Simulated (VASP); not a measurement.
## FeGe: structure and properties in VASP

Aim: relax FeGe with PBEsol + U, compute its properties on that cell and hold them against experiment. The steps: magnetic order: ferromagnetic, magnetic order: antiferromagnetic within the cell, magnetic order: antiferromagnetic, q = (0, 0, 1/2), magnetic order: antiferromagnetic, q = (1/2, 1/2, 1/2), magnetic order: antiferromagnetic, q = (1/2, 1/2, 0), the orders side by side, full relaxation (PBEsol + U), second relaxation, density, ELF and potential (PBEsol + U), bands along the symmetry lines (PBEsol + U), density of states (PBEsol + U) and zone-centre phonons (PBEsol + U). The start is a computed cell from the Materials Project.

Main program and level: VASP 6.6.1; PBEsol, DFT+U (Fe d 4 eV), spin-polarised from a ferromagnetic start; plane waves and PAW (Fe, Ge_d), in the first sound run; inputs show where later runs differ.

The experiments to compare with:

For FeGe, hexagonal B35 (CoSn-type) kagome, undistorted 1x1x1 (CVT-grown crystal annealed at 320 C for 48 h and quenched, 300 K), “Discovery of a long-ranged charge order with 1/4 Ge1-dimerization in an antiferromagnetic Kagome metal” (2024, pmc:11269715) gives, by single-crystal X-ray diffraction: lattice constant a (a = b of the 1x1x1 cell) 4.995 Å; lattice constant c (c of the 1x1x1 cell) 4.053 Å.

**1. Starting point**

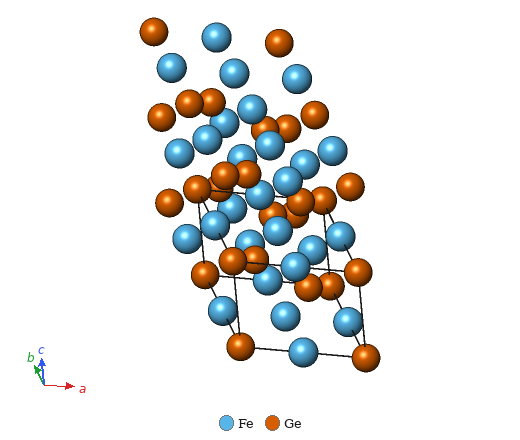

The cell as given, from a free direction (iron blue, germanium orange). 1×2×2 cells are drawn. Some periodic images of atoms are drawn too.

**2. Magnetic order: ferromagnetic**

The properties of a magnet depend on its order, so a few collinear patterns are compared first on the cell as listed, beginning with all moments parallel. PBEsol restores the gradient expansion of exchange and is tuned for the cells of solids. A Hubbard U penalises fractional filling of the localised shell, which semilocal functionals favour.

Contents of INCAR:

```
SYSTEM = FeGe
PREC = Accurate
ENCUT = 410
EDIFF = 1E-06
NELM = 100
ISMEAR = 0
SIGMA = 0.05
LREAL = .FALSE.
ALGO = Normal
GGA = PS
NBANDS = 49
ISPIN = 2
MAGMOM = 3 3 3 0 0 0
LDAU = .TRUE.
LDAUTYPE = 2
LDAUL = 2 -1
LDAUU = 4 0
LDAUJ = 0 0
LDAUPRINT = 1
LASPH = .TRUE.
LMAXMIX = 4
LORBIT = 11
LWAVE = .FALSE.
LCHARG = .FALSE.
KPAR = 8
ISIF = 2
```

Contents of POSCAR:

```
FeGe
1.0
    4.9976023358      0.0000000000      0.0000000000
   -2.4988011679      4.3280505808      0.0000000000
    0.0000000000      0.0000000000      4.1157613500
Fe Ge
3 3
Direct
    0.5000000000      0.0000000000      0.0000000000
    0.5000000000      0.5000000000      0.0000000000
    0.0000000000      0.5000000000      0.0000000000
    0.0000000000      0.0000000000      0.0000000000
    0.3333333300      0.6666666700      0.5000000000
    0.6666666700      0.3333333300      0.5000000000
```

Contents of KPOINTS:

```
Automatic mesh
0
Gamma
5 5 6
0 0 0
```

The projector-augmented-wave data sets are Fe and Ge_d (PBE family, release 64).

Launch:

```sh
$ mpirun -np 8 vasp_std
```

Output:

```text
[banner, memory and clock lines left out]
running    8 mpi-ranks, on    1 nodes
 distrk:  each k-point on    1 cores,    8 groups
 distr:  one band on    1 cores,    1 groups

 POSCAR found type information on POSCAR FeGe
 POSCAR found :  2 types and       6 ions
|                                                                             |
|           W    W    AA    RRRRR   N    N  II  N    N   GGGG   !!!           |
|           W    W   A  A   R    R  NN   N  II  NN   N  G    G  !!!           |
|           W    W  A    A  R    R  N N  N  II  N N  N  G       !!!           |
|           W WW W  AAAAAA  RRRRR   N  N N  II  N  N N  G  GGG   !            |
|           WW  WW  A    A  R   R   N   NN  II  N   NN  G    G                |
|           W    W  A    A  R    R  N    N  II  N    N   GGGG   !!!           |
|                                                                             |
|     For optimal performance we recommend to set                             |
|       NCORE = 2 up to number-of-cores-per-socket                            |
|     NCORE specifies how many cores store one orbital (NPAR=cpu/NCORE).      |
|     This setting can greatly improve the performance of VASP for DFT.       |
|     The default, NCORE=1 might be grossly inefficient on modern             |
|     multi-core architectures or massively parallel machines. Do your        |
|     Unfortunately you need to use the default for GW and RPA                |
|     calculations (for HF NCORE is supported but not extensively tested      |
|     yet).                                                                   |
|                                                                             |

|                                                                             |
|               ----> ADVICE to this user running VASP <----                  |
|                                                                             |
|     You enforced a specific xc type in the INCAR file but a different       |
|     [... a line on the potential file left out ...]
|     I HOPE YOU KNOW WHAT YOU ARE DOING!                                     |
|                                                                             |

 LDA part: xc-table for (Slater+PW92), standard interpolation
 POSCAR, INCAR and KPOINTS ok, starting setup
 FFT: planning ... GRIDC
 FFT: planning ... GRID_SOFT
 FFT: planning ... GRID
 WAVECAR not read
 entering main loop
       N       E                     dE             d eps       ncg     rms          rms(c)
DAV:   1     0.621513965522E+03    0.62151E+03   -0.24062E+04  4785   0.297E+03
DAV:   2     0.864238203037E+02   -0.53509E+03   -0.49951E+03  3920   0.712E+02
DAV:   3    -0.279911114723E+02   -0.11441E+03   -0.11038E+03  4010   0.200E+02
DAV:   4    -0.350854261740E+02   -0.70943E+01   -0.70535E+01  4546   0.604E+01
DAV:   5    -0.352208718399E+02   -0.13545E+00   -0.13540E+00  4396   0.901E+00    0.237E+01
DAV:   6    -0.358167286968E+02   -0.59586E+00   -0.33241E+01  4559   0.592E+01    0.199E+01
DAV:   7    -0.326024303840E+02    0.32143E+01   -0.95238E+00  4448   0.392E+01    0.835E+00
DAV:   8    -0.327130019509E+02   -0.11057E+00   -0.99587E-01  4834   0.532E+00    0.504E+00
DAV:   9    -0.327622597547E+02   -0.49258E-01   -0.29203E-01  4938   0.482E+00    0.191E+00
DAV:  10    -0.327789316353E+02   -0.16672E-01   -0.63389E-02  4796   0.265E+00    0.109E+00
DAV:  11    -0.328024937056E+02   -0.23562E-01   -0.54897E-02  5318   0.155E+00    0.433E-01
DAV:  12    -0.328089047726E+02   -0.64111E-02   -0.14923E-02  4777   0.656E-01    0.192E-01
DAV:  13    -0.328101690008E+02   -0.12642E-02   -0.19493E-03  4492   0.276E-01    0.111E-01
DAV:  14    -0.328106997869E+02   -0.53079E-03   -0.11061E-03  5039   0.199E-01    0.434E-02
DAV:  15    -0.328107858401E+02   -0.86053E-04   -0.29582E-04  4516   0.967E-02    0.237E-02
DAV:  16    -0.328108005762E+02   -0.14736E-04   -0.37547E-05  4187   0.363E-02    0.153E-02
DAV:  17    -0.328108051619E+02   -0.45857E-05   -0.67184E-06  3645   0.168E-02    0.752E-03
DAV:  18    -0.328108065028E+02   -0.13409E-05   -0.22331E-06  2854   0.990E-03    0.247E-03
DAV:  19    -0.328108068878E+02   -0.38507E-06   -0.63180E-07  2387   0.460E-03
   1 F= -.32810807E+02 E0= -.32809669E+02  d E =-.227629E-02  mag=     8.2170
```

Wall time 24 s (8 MPI ranks of AMD EPYC 9R45, shared host); peak memory 2.1 GiB; 2.6 min of CPU time.

Lines that name or quote the potential files are left out of all logs, and their timing lines are given in words.

[end of part 1 of 12]

[Lines on the potential files, build, host, timing and source positions are cut from VASP's logs without a mark.]

[Logs are printed without paths, hosts, clocks, repeated set-up lines and the standing remarks that a program may print on its own settings, such as how far it seeks lower states.]

[Hosts, paths, dates, database ids (printed as entryN), source tags and the programs' standing remarks are cut or masked in the printed files.]

[A measured line is paired with the nearest computed mode of its activity, which favours agreement.]

[In band tables of VASP the shares of atoms and orbitals are scaled to a sum of 1 inside the atoms' spheres.]
